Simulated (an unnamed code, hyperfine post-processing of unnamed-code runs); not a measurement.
# Li2MnO3: isotropic lines and sites in a paramagnetic 17O spectrum

Calculated values: DFT, PBEsol+U, plane-wave PAW, default files (PAW set soft_2), collinear spin, scalar-relativistic (unnamed code), contact and point-dipole shifts scaled to 340 K with Θ = -34 K (measured); spin-only moments, above the ordering temperature.

```cif
data_structure
_symmetry_space_group_name_H-M 'P 1'
_symmetry_Int_Tables_number 1
_cell_length_a 4.9126
_cell_length_b 4.9126
_cell_length_c 5.0117
_cell_angle_alpha 99.556
_cell_angle_beta 99.556
_cell_angle_gamma 119.946
_cell_volume 98.87
loop_
_atom_site_label
_atom_site_type_symbol
_atom_site_fract_x
_atom_site_fract_y
_atom_site_fract_z
_atom_site_occupancy
Mn1 Mn 0.16709 0.83291 0.00000 1
Mn2 Mn 0.83291 0.16709 0.00000 1
O3 O 0.57535 0.93203 0.22418 1
O4 O 0.06797 0.42465 0.77582 1
O5 O 0.42465 0.06797 0.77582 1
O6 O 0.93203 0.57535 0.22418 1
O7 O 0.78007 0.78007 0.77253 1
O8 O 0.21993 0.21993 0.22747 1
Li9 Li 0.66145 0.33855 0.50000 1
Li10 Li 0.33855 0.66145 0.50000 1
Li11 Li 0.00000 0.00000 0.50000 1
Li12 Li 0.50000 0.50000 0.00000 1
```

17O MAS at 11.7 T (67.6 MHz), 40 kHz, 340 K; contact and dipolar shift alone, no orbital or quadrupolar part; lines under 1.5 % of the strongest are left out. Lines of the NMR spectrum (strongest = 100):

```
position (ppm)  intensity
       -1584.1        2.0
       -1470.1        3.6
        -992.0        8.0
        -878.1         10
        -400.0         22
        -286.0         22
         192.1         46
         306.1         19
         784.2         34
         898.2         28
        1376.3         54
        1490.2         49
        1968.4        100
        2082.3         21
        2560.4         45
        2674.4        5.7
        3152.5         11
        3744.6        2.4
```

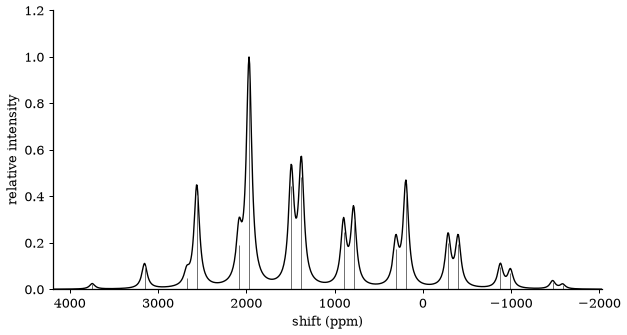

The NMR spectrum, broadened with Lorentzians of width 74 ppm; bars mark the lines.

**Question.** Which lines are isotropic ones rather than spinning sidebands, and which O atoms give them?

Sidebands are spaced by 592 ppm (the spinning rate over the resonance of 67.6 MHz). An isotropic line need not be the tallest: it is the area-weighted centre of its own family of sidebands, and the one that stays put when the rate is changed. Isotropic shifts: 1376 ppm for atom 3 and the 3 atoms equivalent to it (bonded to 2 Mn at 1.90 Å), reduced anisotropy -2301 ppm; 898 ppm for atom 7 and the 1 atom equivalent to it (bonded to 2 Mn at 1.92 Å), reduced anisotropy -2238 ppm. The families' total areas stand as 2:1, which settles the match.

Cost of the run (unnamed code, SCF and fields at the nuclei, PBEsol+U, spin-polarised, Li2MnO3, 12 atoms, k-mesh 5×5×5, cutoff 420 eV): 34 s of wall time on 4 threads of Intel Xeon at 2.80GHz (Skylake/Cascade Lake), shared host.

[Logs are printed without paths, hosts, clocks, repeated set-up lines and the standing remarks that a program may print on its own settings, such as how far it seeks lower states.]

[Hosts, paths, dates, database ids (printed as entryN), source tags and the programs' standing remarks are cut or masked in the printed files.]
